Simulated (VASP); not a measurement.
# A VASP study of PrPb (LDA): structure first, properties next

Aim: relax PrPb, then compute properties on the relaxed cell. The steps: relaxing cell and atoms (LDA), second relaxation, density, ELF and potential (LDA), band structure (LDA), density of states (LDA), bands along the symmetry lines (LDA + SOC) and electric field gradients (LDA). The cell is invented: it takes the structure of a Materials Project entry for DyZr (space group 187 there), with all of its atoms replaced by other elements, volume scaled by an estimate. It may not be a known or stable phase. Left out of this account: 2 further runs (phonons: its modes failed a check; relaxation: a spoilt try).

Main program and level: VASP 6.6.1; LDA, spin-polarised from a ferromagnetic start (one magnetic atom a cell); plane waves and PAW (Pb_d, Pr), in the first sound run; inputs show where later runs differ.

## (1) Starting point

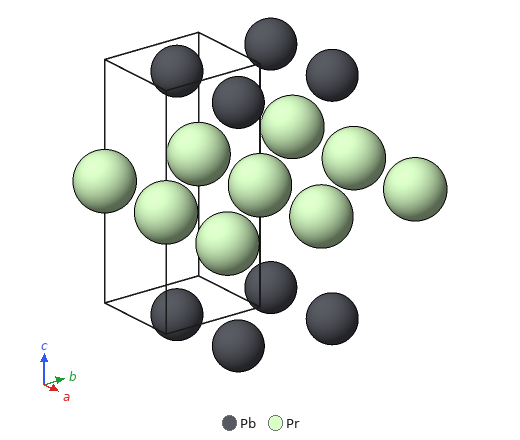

The starting structure, seen slightly off an axis (lead dark grey, praseodymium light green). 2×2×1 cells are drawn. Some periodic images of atoms are drawn too.

Coordinates:

```cif
data_structure
_symmetry_space_group_name_H-M 'P 1'
_symmetry_Int_Tables_number 1
_cell_length_a 3.6286
_cell_length_b 3.6286
_cell_length_c 5.7862
_cell_angle_alpha 90.000
_cell_angle_beta 90.000
_cell_angle_gamma 120.000
_cell_volume 65.98
loop_
_atom_site_label
_atom_site_type_symbol
_atom_site_fract_x
_atom_site_fract_y
_atom_site_fract_z
_atom_site_occupancy
Pb1 Pb 0.66667 0.33333 0.00000 1
Pr2 Pr 0.00000 0.00000 0.50000 1
```

## (2) Relaxing cell and atoms (LDA)

The start need not lie at this functional's minimum. ISIF = 3 frees volume, shape and positions, and EDIFFG sets the threshold on forces and stress at which the search stops. LDA, the lowest rung, knows the local density alone.

Input file INCAR:

```
SYSTEM = PrPb
PREC = Accurate
ENCUT = 440
EDIFF = 1E-06
NELM = 100
ISMEAR = 0
SIGMA = 0.05
LREAL = .FALSE.
ALGO = Normal
GGA = CA
NBANDS = 20
ISPIN = 2
MAGMOM = 0 2
LMAXMIX = 6
LORBIT = 11
LWAVE = .FALSE.
LCHARG = .FALSE.
IBRION = 2
NSW = 60
ISIF = 3
EDIFFG = -0.01
```

Input file POSCAR:

```
PrPb
1.0
    3.6285620000      0.0000000000      0.0000000000
   -1.8142810000      3.1424270000      0.0000000000
    0.0000000000      0.0000000000      5.7862110000
Pb Pr
1 1
Direct
    0.6666666700      0.3333333300      0.0000000000
    0.0000000000      0.0000000000      0.5000000000
```

Input file KPOINTS:

```
Automatic mesh
0
Gamma
6 6 4
0 0 0
```

The projector-augmented-wave data sets are Pb_d and Pr (PBE family, release 64).

Command:

```bash
mpirun -np 1 vasp_std
```

Then come: second relaxation; density, ELF and potential (LDA); band structure (LDA); density of states (LDA); bands along the symmetry lines (LDA + SOC); electric field gradients (LDA).

Q: Predict the relaxed volume and largest site moment (7×7×4 mesh).

With LDA, PrPb relaxes to 26.26 Å³/atom in space group P-6m2, comes out as a metal and keeps moments of up to 2.17 μB (7×7×4 mesh). Not obtained: bands along the symmetry lines (LDA + SOC), because the run hit its time limit. Band structure (LDA), spin up: Of the bands kept, 2 cross the Fermi level on this path.

* relaxed volume: 26.26 Å³/atom
* relaxed conventional cell a, b, c: 3.294, 3.294, 5.590 Å; angles 90.0, 90.0, 120.0°
* moment of the cell (7×7×4 mesh): 2.64 μB
* largest site moment (7×7×4 mesh): 2.17 μB on Pr2
* band gap: none, a metal
* largest field gradient Vzz: -648.73 V/Å² on Pb1

Band structure (LDA), spin down: Spin down: Of the bands kept, 2 cross the Fermi level on this path. LASPH was switched on together with spin-orbit coupling, so shifts put down to the coupling hold both changes. Spin-orbit coupling is left out, and with elements this heavy it would split and shift bands near the Fermi level. The k-sampling is coarse for a metal, so the Fermi level, moments, pressures and the shape of the cell carry errors. Only the typed magnetic starts were tried, so the magnetic ground state may differ and with it the other results. No search among competing phases was made. All values are for a static lattice at zero temperature.

Wall times in the study that this comes from, which may hold more runs than are used here (VASP, LDA, spin-polarised, PrPb, 2 atoms, cutoff 440 eV), all on 1 MPI rank of Intel Xeon Platinum 8375C at 2.90GHz (Ice Lake), shared host:

| run | k-mesh | wall time |
| --- | --- | --- |
| cell relaxation | 6×6×4 | 13 min |
| cell relaxation | 7×7×4 | 4.2 min |
| SCF | 7×7×4 | 87 s |
| SCF and bands | 7×7×4 | 6.6 min |
| SCF and DOS | 10×10×5 | 2.3 min |
| SCF and field gradients | 7×7×4 | 72 s |
| relaxation of atoms (altered settings) | 7×7×4 | 47 s |

[Lines on the potential files, build, host, timing and source positions are cut from VASP's logs without a mark.]

[Logs are printed without paths, hosts, clocks, repeated set-up lines and the standing remarks that a program may print on its own settings, such as how far it seeks lower states.]

[Hosts, paths, dates, database ids (printed as entryN), source tags and the programs' standing remarks are cut or masked in the printed files.]

[A measured line is paired with the nearest computed mode of its activity, which favours agreement.]

[In band tables of VASP the shares of atoms and orbitals are scaled to a sum of 1 inside the atoms' spheres.]
